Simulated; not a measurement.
# Collinear magnetic orders of CrWN2

Does CrWN2 prefer parallel or opposed moments?

Method: PBEsol with U = 3.5 eV on Cr d; plane-wave spin-polarised DFT, collinear, PAW, self-consistent single point; PAW set soft_1.

## 1. Starting point

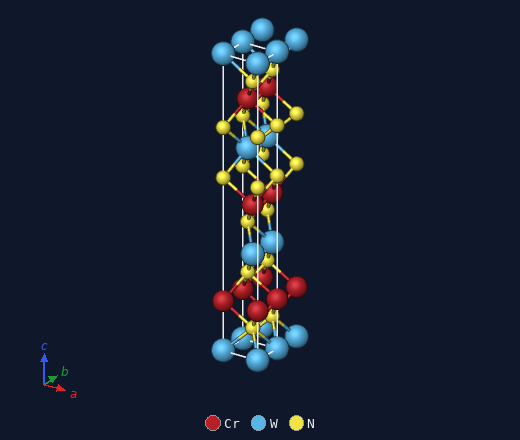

Start, viewed slightly off an axis; chromium red, tungsten blue, nitrogen yellow. 1×2×1 cells are drawn. This picture shows the conventional cell, with its axes. Bonds to atoms that aren't drawn are left out. Some periodic images of atoms are drawn too.

## 2. Order 1, typed as ferro +

A self-consistent run from these starting moments shows which magnetic state they lead to.

All moments start parallel, the simplest order.

input.yaml reads:

```yaml
crystal:
  lattice:
    - [1.4284568561, 0.8247199504, 5.3295469576]
    - [-1.4284568561, 0.8247199504, 5.3295469576]
    - [0.0, -1.6494399008, 5.3295469576]
  atoms:
    - { symbol: Cr, position: [0.832094, 0.832094, 0.832094], spin: 3.0 }
    - { symbol: W, position: [0.998388, 0.998388, 0.998388] }
    - { symbol: "N", position: [0.416951, 0.416951, 0.416951] }
    - { symbol: "N", position: [0.247368, 0.247368, 0.247368] }
magnetization:
  spin_polarized: true
kpoints:
  mp_grid: { grid: [12, 12, 12] }
hamiltonian:
  xc: pbesol
  hubbard:
    sites: [{ species: Cr, l: d, u_eff: 3.5 }]
    projectors: ortho-atomic
  pseudopotentials: { kind: paw, paw: { folder: soft_1 }, xc_functional: pbe }
scf:
  occupations: { method: fermi_dirac, width: 0.05 }
checkpoint:
  write: ground.run
  compress: false
  write_wavefunctions: false
  write_every: 100000
```

Run with:

```console
$ dft run input.yaml --threads 4 --pin off --max-ram 8192MiB --backend cpu --events-out ev --progress --plain --runs-dir out
```

Numbers of over 12 decimals in the logs are rounded to 6 here.

The program printed:

```text
basis.fft_grid_basis auto: the FFT boxes are laid along the combinations [[1, 0, -1], [0, 1, -1], [0, 0, 1]] of the cell's own vectors, 2.857, 2.857 and 5.579 Å long. The dense box has 20×20×40 points. Along the cell's own vectors, as sized, it would have 40×40×40, 4.00 times as many. Of the 6 symmetry operations that the crystal satisfies within crystal.symmetry.tolerance (time reversal apart; of a slab, those that  [...]
Engine: dft, aarch64-unknown-linux-gnu
Pseudopotentials: kind: paw
Pseudopotential: Cr, paw, valence charge 14, recommended cutoff 420 eV (normal), soft_1/Cr.paw
Pseudopotential: W, paw, valence charge 14, recommended cutoff 420 eV (normal), soft_1/W.paw
Pseudopotential: N, paw, valence charge 5, recommended cutoff 420 eV (normal), soft_1/N.paw
Functional definition: PBEsol
  exchange = pbesol_x
  correlation = pbesol_c
Crystal: 4 atoms, lattice volume = 37.672 Å³
Basis set: ecut = 420 eV, 749 PW (Γ), FFT grids on a1−a3, a2−a3, a3
Bands: 25, of which v1, the nominal top of the filled ones, is band 19 counted from 1 (18 counted from 0)
Symmetry: 6 space group operations
Space group: R3m (ITA 160), of the structure as read, at distance tolerance 3.4e-5 Å
Magnetic group: BNS 160.65 (UNI 1295), of the structure as read, at distance tolerance 3.4e-5 Å
k-points: 189 of 1728 (time reversal used)
Non-local potential: Cr, projectors of the file, l = 0: 3, l = 1: 2, l = 2: 3, l = 3: 1
Non-local potential: W, projectors of the file, l = 0: 3, l = 1: 2, l = 2: 2, l = 3: 1
Non-local potential: N, projectors of the file, l = 0: 2, l = 1: 2, l = 2: 1
PAW form: soft (Blöchl's): semilocal exchange-correlation on the pseudo side does not see the compensation charge
PAW frozen core: Cr, regenerated for the run's functional, and the local potential with it (the file was generated under x = pbe(κ = 0.804, μ = 0.219515), c = pbe(β = 0.066725))
PAW frozen core: W, regenerated for the run's functional, and the local potential with it (the file was generated under x = pbe(κ = 0.804, μ = 0.219515), c = pbe(β = 0.066725))
PAW frozen core: N, regenerated for the run's functional, and the local potential with it (the file was generated under x = pbe(κ = 0.804, μ = 0.219515), c = pbe(β = 0.066725))
PAW one-centre angular grid: Cr, 590 points (default); XC on 64 Gauss nodes
PAW one-centre angular grid: W, 590 points (default); XC on 64 Gauss nodes
PAW one-centre angular grid: N, 110 points (default); XC on 64 Gauss nodes
Initial density: superposition of atomic densities (chi_scale 0.1, normalization cell, long waves kept (reshape's long-wave potential 0.35 eV rms))
Starting moments: Σ|m| = 3 μB on 1 of 4 sites
Initial wavefunctions: pseudopotential atomic-orbital guess
Functional: x = pbesol(κ = 0.804, μ = 0.123457), c = pbesol(β = 0.046)
SCF iter   1: F=—  HF=-14366.863293 eV  |F-HF|=—  |Δ(HF+E_count)|=         —  Δρ=1.26e-1 (↑1.26e-1 ↓8.01e-2)  dr2=3.96e1  dr2_m=5.31e-1  M=3.895 μB ∫|m|=3.967 μB  β_m=1.00  ethr=3.10e-3  ⟨swp⟩=5.3  Hψ=35679  notcnv=0
preconditioner: auto → Kerker (q_TF=auto, 2.732 Å⁻¹)  [metal: Δε(μ)=0.004 eV  Ē_g=10.352 eV  σ=0.050 eV  W_gap=0.02  n_scr=16 (ndim 8)  ℏωp=28.4 eV  f_vac=0.000  D(μ)=1.48/eV (n_scr^D=16)]
spin=Collinear: Kerker preconditioning applied to the charge; magnetization (m = ρ↑ − ρ↓) channel mixes plain (no charge-response kernel on spin).
SCF iter   2: F=—  HF=-14363.612385 eV  |F-HF|=—  |Δ(HF+E_count)|=    3.25e0  Δρ=4.21e-2 (↑3.94e-2 ↓4.21e-2)  dr2=6.22e0  dr2_m=6.35e-2  M=3.869 μB ∫|m|=3.947 μB  β_m=1.00  ethr=3.10e-3  ⟨swp⟩=2.9  Hψ=21076  notcnv=0  defer=249
SCF iter   3: F=—  HF=-14363.088251 eV  |F-HF|=—  |Δ(HF+E_count)|=   5.24e-1  Δρ=2.24e-2 (↑2.24e-2 ↓1.93e-2)  dr2=1.26e0  dr2_m=1.22e-2  M=3.849 μB ∫|m|=3.965 μB  β_m=0.30  ethr=3.10e-3  ⟨swp⟩=2.7  Hψ=16768  notcnv=0  defer=214
SCF iter   4: F=—  HF=-14363.025412 eV  |F-HF|=—  |Δ(HF+E_count)|=   6.28e-2  Δρ=1.69e-2 (↑1.69e-2 ↓9.58e-3)  dr2=2.02e-1  dr2_m=1.16e-2  M=3.798 μB ∫|m|=3.937 μB  β_m=0.30  ethr=3.10e-3  ⟨swp⟩=2.1  Hψ=14039  notcnv=0  defer=215
SCF iter   5: F=—  HF=-14363.048228 eV  |F-HF|=—  |Δ(HF+E_count)|=   2.28e-2  Δρ=5.84e-3 (↑4.69e-3 ↓5.84e-3)  dr2=2.15e-2  dr2_m=5.43e-3  M=3.795 μB ∫|m|=3.943 μB  β_m=1.00  ethr=5.32e-4  ⟨swp⟩=2.1  Hψ=16236  notcnv=0  defer=252
SCF iter   6: F=—  HF=-14363.084799 eV  |F-HF|=—  |Δ(HF+E_count)|=   3.66e-2  Δρ=3.84e-3 (↑3.84e-3 ↓2.87e-3)  dr2=1.44e-2  dr2_m=9.24e-4  M=3.768 μB ∫|m|=3.942 μB  β_m=0.30  ethr=5.66e-5  ⟨swp⟩=2.3  Hψ=15378  notcnv=0  defer=251
SCF iter   7: F=—  HF=-14363.103877 eV  |F-HF|=—  |Δ(HF+E_count)|=   1.91e-2  Δρ=5.00e-3 (↑5.00e-3 ↓2.22e-3)  dr2=2.52e-2  dr2_m=9.76e-4  M=3.797 μB ∫|m|=3.967 μB  β_m=1.00  ethr=3.78e-5  ⟨swp⟩=2.3  Hψ=16837  notcnv=0  defer=251
SCF iter   8: F=—  HF=-14363.109558 eV  |F-HF|=—  |Δ(HF+E_count)|=   5.68e-3  Δρ=1.45e-3 (↑1.43e-3 ↓1.45e-3)  dr2=1.60e-4  dr2_m=6.50e-4  M=3.763 μB ∫|m|=3.941 μB  β_m=0.30  ethr=3.78e-5  ⟨swp⟩=2.1  Hψ=13208  notcnv=0  defer=253
SCF iter   9: F=—  HF=-14363.116170 eV  |F-HF|=—  |Δ(HF+E_count)|=   6.61e-3  Δρ=1.60e-3 (↑1.60e-3 ↓1.18e-3)  dr2=2.61e-4  dr2_m=6.55e-4  M=3.752 μB ∫|m|=3.931 μB  β_m=0.30  ethr=4.21e-7  ⟨swp⟩=2.0  Hψ=16195  notcnv=0  defer=250
SCF iter  10: F=—  HF=-14363.119871 eV  |F-HF|=—  |Δ(HF+E_count)|=   3.70e-3  Δρ=1.71e-3 (↑1.71e-3 ↓9.70e-4)  dr2=5.16e-4  dr2_m=5.93e-4  M=3.743 μB ∫|m|=3.922 μB  β_m=0.30  ethr=4.21e-7  ⟨swp⟩=2.2  Hψ=14963  notcnv=0  defer=250
[...]
SCF iter  15: F=—  HF=-14363.125440 eV  |F-HF|=—  |Δ(HF+E_count)|=   5.62e-4  Δρ=2.62e-3 (↑2.62e-3 ↓7.25e-4)  dr2=5.42e-3  dr2_m=4.75e-4  M=3.701 μB ∫|m|=3.882 μB  β_m=0.30  ethr=4.21e-7  ⟨swp⟩=1.5  Hψ=10133  notcnv=0  defer=251
SCF iter  16: F=—  HF=-14363.126237 eV  |F-HF|=—  |Δ(HF+E_count)|=   7.98e-4  Δρ=3.34e-3 (↑3.34e-3 ↓1.11e-3)  dr2=1.03e-2  dr2_m=6.02e-4  M=3.691 μB ∫|m|=3.872 μB  β_m=0.30  ethr=4.21e-7  ⟨swp⟩=1.8  Hψ=11265  notcnv=0  defer=251
SCF iter  17: F=—  HF=-14363.125811 eV  |F-HF|=—  |Δ(HF+E_count)|=   4.27e-4  Δρ=2.46e-3 (↑2.46e-3 ↓9.77e-4)  dr2=6.32e-3  dr2_m=2.59e-4  M=3.690 μB ∫|m|=3.870 μB  β_m=0.30  ethr=4.21e-7  ⟨swp⟩=2.0  Hψ=14126  notcnv=0  defer=250
Mixer restart at iter 17: flushing history
spin-set hold released at iteration 17 (site moments' squared step at or under half its running peak, from the soft ceiling on): the magnetisation degrees of freedom join the quasi-Newton model from the next iteration; the mixer history was flushed
SCF iter  18: F=—  HF=-14363.125145 eV  |F-HF|=—  |Δ(HF+E_count)|=   6.65e-4  Δρ=6.76e-4 (↑6.76e-4 ↓4.97e-4)  dr2=9.67e-4  dr2_m=1.55e-5  M=3.698 μB ∫|m|=3.876 μB  β_m=0.36  ethr=4.21e-7  ⟨swp⟩=2.1  Hψ=17557  notcnv=0  defer=250
SCF iter  19: F=—  HF=-14363.125060 eV  |F-HF|=—  |Δ(HF+E_count)|=   8.56e-5  Δρ=3.20e-4 (↑3.20e-4 ↓2.52e-4)  dr2=1.14e-4  dr2_m=1.28e-5  M=3.700 μB ∫|m|=3.877 μB  β_m=0.61  ethr=4.21e-7  ⟨swp⟩=2.0  Hψ=12187  notcnv=0  defer=249
SCF iter  20: F=—  HF=-14363.125058 eV  |F-HF|=—  |Δ(HF+E_count)|=   1.95e-6  Δρ=1.08e-4 (↑1.08e-4 ↓7.24e-5)  dr2=6.05e-6  dr2_m=9.79e-7  M=3.700 μB ∫|m|=3.876 μB  β_m=0.80  ethr=3.01e-7  ⟨swp⟩=2.1  Hψ=14013  notcnv=0  defer=249
SCF iter  21: F=—  HF=-14363.125058 eV  |F-HF|=—  |Δ(HF+E_count)|=   3.14e-7  Δρ=2.83e-5 (↑2.83e-5 ↓1.35e-5)  dr2=5.90e-7  dr2_m=3.90e-8  M=3.700 μB ∫|m|=3.875 μB  β_m=0.76  ethr=1.59e-8  ⟨swp⟩=2.4  Hψ=15419  notcnv=0  defer=253
SCF iter  22: F=—  HF=-14363.125058 eV  |F-HF|=—  |Δ(HF+E_count)|=   1.07e-7  Δρ=1.65e-5 (↑1.65e-5 ↓6.94e-6)  dr2=2.74e-7  dr2_m=2.78e-8  M=3.700 μB ∫|m|=3.875 μB  β_m=0.87  ethr=1.55e-9  ⟨swp⟩=2.0  Hψ=13120  notcnv=0  defer=253
SCF iter  23: F=-14363.125058 eV  HF=-14363.125058 eV  |F-HF|=5.43e-8  |Δ(HF+E_count)|=   1.48e-8  Δρ=9.37e-6 (↑9.37e-6 ↓2.72e-6)  dr2=6.24e-8  dr2_m=6.65e-9  M=3.700 μB ∫|m|=3.875 μB  ethr=2.63e-10  ⟨swp⟩=1.0  Hψ=21114  notcnv=0
SCF 1 converged in 23 iterations: F = -14363.125058 eV  dr2 = 6.24e-8
  greatest PAW one-centre occupation: 1.000 electrons in one spin orbital (limit 2), on the Cr atom at site 0 (counted from 0), in its partial waves of l = 0
SCF converged after 23 iterations
Magnetization: 3.7002 μB (20.8501 up, 17.1499 down)
Absolute magnetization: 3.8748 μB (∫|ρ↑−ρ↓|, with the PAW one-centre terms)
Spin contamination: 0.0976 ħ² per cell (⟨S²⟩ above its minimum at these occupations)
Per-site moments (μB) at R_I (Å): [(2.921036, 0.868367), (0.122553, 0.878889), (-0.00632585, 0.868367), (-0.044974, 0.868904)]
Free energy (F): -14363.125058 eV
Harris-Foulkes:  -14363.125058 eV  (|F-HF|=5.43e-8)
Internal energy: -14363.113436 eV  (E = F + TS)
E sigma→0 (E₀):  -14363.119247 eV
Entropy (-TS):   -0.011622 eV (-2.905 meV/atom)
Fermi energy:    20.720082 eV
--- Per-component energies (eV) ---
  E_band       = -171.187477
  E_kinetic    = 986.264767
  E_local      = -1947.370539  (includes V_loc(G=0)·N_el)
  E_nonlocal   = 98.915627
  E_hartree    = 853.147036
  E_xc         = -499.495900
  E_vxc        = -529.142502  (∫ρ·V_xc dr)
  E_hubbard    = 1.905597  (on-site DFT+U / exact-exchange correction)
  E_vhub       = -4.595765  (the Hubbard potential's part of the band-sum identity)
  E_paw        = -9893.745824  (= ΣΔE_a)
  E_vpaw       = -481.562835  (= ΣTr[D̂ρ^β])
  E_aug_tail   = 0.002451  (compensation charges beyond the density's cutoff)
  E_ewald      = -3963.174708
  E_core_change = 0.438055  (= ΣΔE_core)
  E_smearing   = -0.011622  (= −TS)
  E_closure    = 0.000000  (closes the sum)
  Σ components = -14363.125058   (vs F -14363.125058, Δ=0.00e0)
Occupation matrices written to <dir>
```

Elapsed: 15 s, on 4 threads of Arm Neoverse V2, shared host; peak memory 0.65 GiB; 56 s of CPU time.

The column dr2 measures how far the density is from self-consistency, as an energy; F and HF (Harris–Foulkes) agree once it is small.

Site moment by atom:

| atom | site moment (μB) |
| --- | --- |
| Cr1 | 2.92 |
| W2 | 0.12 |
| N3 | -0.01 |
| N4 | -0.04 |

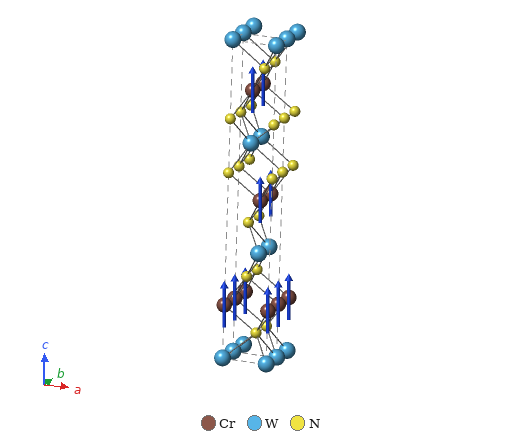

Site moment as arrows, the longest 2.92 μB. Up and down stand for the sign. Arrows give size and sign along the axis of quantisation, drawn up and down the page. Bonds to atoms that aren't drawn are left out. 1×2×1 conventional cells are drawn. Some periodic images of atoms are drawn too.

The run ends ferromagnetic, with moments up to 2.92 μB.

## 3. Run 2 (antiferro q=(0,1/2,1/2) +−)

Wavevectors q are in fractions of the reciprocal vectors of the first cell as typed.

Now an order with opposed moments, at the same cutoff and smearing.

The shells start from the occupation matrices of the lowest run so far, in the hope that the orders share one orbital state.

This order needs a doubled cell of 8 atoms.

input.yaml reads:

```yaml
crystal:
  lattice:
    - [1.4284568561, 0.8247199504, 5.3295469576]
    - [-2.8569137122, 1.6494399008, 10.6590939152]
    - [-1.4284568561, -0.8247199504, 10.6590939152]
  atoms:
    - { symbol: Cr, position: [0.832094, 0.0, 0.832094], spin: 3.0 }
    - { symbol: Cr, position: [0.832094, 0.5, 0.832094], spin: -3.0 }
    - { symbol: W, position: [0.998388, 0.0, 0.998388] }
    - { symbol: W, position: [0.998388, 0.5, 0.998388] }
    - { symbol: "N", position: [0.416951, 0.0, 0.416951] }
    - { symbol: "N", position: [0.416951, 0.5, 0.416951] }
    - { symbol: "N", position: [0.247368, 0.0, 0.247368] }
    - { symbol: "N", position: [0.247368, 0.5, 0.247368] }
magnetization:
  spin_polarized: true
kpoints:
  mp_grid: { grid: [12, 6, 12] }
hamiltonian:
  xc: pbesol
  hubbard:
    occupation_matrices:
      a0_more:
        matrix:
          - [0.9702, 0.0, 0.0, 0.0, 0.0]
          - [0.0, 0.7139, 0.0, 0.0, -0.1741]
          - [0.0, 0.0, 0.7139, -0.1741, 0.0]
          - [0.0, 0.0, -0.1741, 0.8753, 0.0]
          - [0.0, -0.1741, 0.0, 0.0, 0.8753]
      a0_less:
        matrix:
          - [0.1224, 0.0, 0.0, 0.0, 0.0]
          - [0.0, 0.1522, 0.0, 0.0, 0.0577]
          - [0.0, 0.0, 0.1522, 0.0577, 0.0]
          - [0.0, 0.0, 0.0577, 0.1142, 0.0]
          - [0.0, 0.0577, 0.0, 0.0, 0.1142]
    sites:
      - { site: 0, l: d, u_eff: 3.5, starting_ns: [{ spin: up, occupation_matrix: a0_more }, { spin: down, occupation_matrix: a0_less }] }
      - { site: 1, l: d, u_eff: 3.5, starting_ns: [{ spin: up, occupation_matrix: a0_less }, { spin: down, occupation_matrix: a0_more }] }
    projectors: ortho-atomic
  pseudopotentials: { kind: paw, paw: { folder: soft_1 }, xc_functional: pbe }
scf:
  occupations: { method: fermi_dirac, width: 0.05 }
  lower_state_search: "off"
checkpoint:
  write: ground.run
  compress: false
  write_wavefunctions: false
  write_every: 100000
output:
  write_density: true
  write_potential: true
  elf: true
  volumetric_format: npy
```

The program printed:

```text
[...]
Crystal: 8 atoms, lattice volume = 75.343 Å³
Basis set: ecut = 420 eV, 1487 PW (Γ), FFT grids on a1, −2a1+a2, −a2+a3
Bands: 50, of which v1, the nominal top of the filled ones, is band 38 counted from 1 (37 counted from 0)
Symmetry: 2 space group operations
[...]
k-points: 260 of 864 (time reversal used)
[...]
Starting moments: Σ|m| = 6 μB on 2 of 8 sites
Starting magnetic order: antiferromagnet; a translation exchanges its spin sublattices: spin-degenerate at every k-point
[...]
SCF iter   1: F=—  HF=-28733.394347 eV  |F-HF|=—  |Δ(HF+E_count)|=         —  Δρ=9.49e-2 (↑9.49e-2 ↓9.49e-2)  dr2=6.03e1  dr2_m=9.81e-1  M=0.000 μB ∫|m|=7.598 μB  β_m=1.00  ethr=3.10e-3  ⟨swp⟩=5.9  Hψ=41881  notcnv=0  defer=190
[...]
SCF iter   9: F=—  HF=-28726.585799 eV  |F-HF|=—  |Δ(HF+E_count)|=   3.71e-3  Δρ=6.95e-4 (↑6.95e-4 ↓6.95e-4)  dr2=1.19e-4  dr2_m=2.84e-4  M=0.000 μB ∫|m|=7.223 μB  β_m=0.30  ethr=5.88e-7  ⟨swp⟩=2.0  Hψ=21821  notcnv=0  defer=948
[...]
spin-set hold released at iteration 9 (site moments contracting): the magnetisation degrees of freedom join the quasi-Newton model from the next iteration; the mixer history was flushed
SCF iter  10: F=—  HF=-28726.588140 eV  |F-HF|=—  |Δ(HF+E_count)|=   2.34e-3  Δρ=7.32e-4 (↑7.32e-4 ↓7.32e-4)  dr2=1.76e-4  dr2_m=2.84e-4  M=0.000 μB ∫|m|=7.220 μB  β_m=0.55  ethr=1.57e-7  ⟨swp⟩=2.0  Hψ=21293  notcnv=0  defer=948
[...]
SCF iter  16: F=-28726.594297 eV  HF=-28726.594297 eV  |F-HF|=2.18e-8  |Δ(HF+E_count)|=   3.55e-8  Δρ=4.18e-6 (↑4.18e-6 ↓4.18e-6)  dr2=3.72e-8  dr2_m=2.47e-9  M=0.000 μB ∫|m|=7.199 μB  ethr=1.32e-10  ⟨swp⟩=7.9  Hψ=48428  notcnv=0
SCF 1 converged in 16 iterations: F = -28726.594297 eV  dr2 = 3.72e-8
[...]
SCF converged after 16 iterations
Magnetization: 0.0000 μB (38.0000 up, 38.0000 down)
Absolute magnetization: 7.2100 μB (∫|ρ↑−ρ↓|, with the PAW one-centre terms)
[...]
Per-site moments (μB) at R_I (Å): [(2.845035, 0.868367), (-2.845035, 0.868367), (0.017798, 0.878889), (-0.017798, 0.878889), (0.014404, 0.868367), (-0.014404, 0.868367), (0.013417, 0.868904), (-0.013417, 0.868904)]
Free energy (F): -28726.594297 eV
[...]
Internal energy: -28726.575804 eV  (E = F + TS)
E sigma→0 (E₀):  -28726.585050 eV
Entropy (-TS):   -0.018493 eV (-2.312 meV/atom)
Fermi energy:    20.587174 eV
[...]
--- Specified on-site occupations, and those of the state reported ---
  electrons in the specified blocks: 9.6076 specified, 9.6221 found
  site 0 (l=d) ↑: largest change of an orbital's occupation 0.1006; electrons 4.1486 specified, 4.0975 found; spectral distance 0.1333
  site 1 (l=d) ↓: largest change of an orbital's occupation 0.1006; electrons 4.1486 specified, 4.0975 found; spectral distance 0.1333
[...]
--- Band table (eV; the first three rows and the last of 520) ---
  k-point 0 ↑: bands = [... 34 lower, 17.6147, 18.0188, 19.6528, 20.0164, 20.3815, 21.7191, 21.7570, 22.0009, ... 8 higher]
  k-point 1 ↑: bands = [... 34 lower, 17.5982, 17.9989, 19.5832, 20.0813, 20.4003, 21.5565, 21.7661, 22.1108, ... 8 higher]
  k-point 2 ↑: bands = [... 34 lower, 17.5093, 18.0097, 19.1915, 19.8742, 20.6680, 21.4064, 21.8943, 22.0623, ... 8 higher]
  k-point 259 ↓: bands = [... 34 lower, 17.3940, 17.7250, 19.1471, 19.6903, 21.0958, 21.1030, 21.3864, 22.1504, ... 8 higher]
Occupation matrices written to <dir>
```

The job ended after 43 s (4 threads; peak memory 1.5 GiB).

Site moment by atom:

| atom | site moment (μB) |
| --- | --- |
| Cr1 | 2.85 |
| Cr2 | -2.85 |
| W3 | 0.02 |
| W4 | -0.02 |
| N5 | 0.01 |
| N6 | -0.01 |
| N7 | 0.01 |
| N8 | -0.01 |

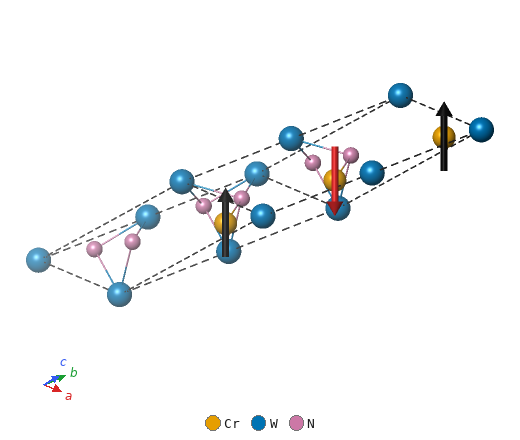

Site moment as arrows, the longest 2.85 μB. Up and down stand for the sign. Arrows give size and sign along the axis of quantisation, drawn up and down the page. The two directions have two colours. Bonds to atoms that aren't drawn are left out. Some periodic images of atoms are drawn too.

The run ends antiferromagnetic, with moments up to 2.85 μB, 43.0 meV an atom below the first run in free energy.

[end of part 1 of 2]

[Logs and program files are shortened in this print: banners, set-up blocks, solver, clock and traceback lines can be left out without a mark of their own.]

[Logs are printed without paths, hosts, clocks, repeated set-up lines and the standing remarks that a program may print on its own settings, such as how far it seeks lower states.]

[Hosts, paths, dates, database ids (printed as entryN), source tags and the programs' standing remarks are cut or masked in the printed files.]

[Where a cell is said to come from a database of computed structures, the database is the Materials Project.]
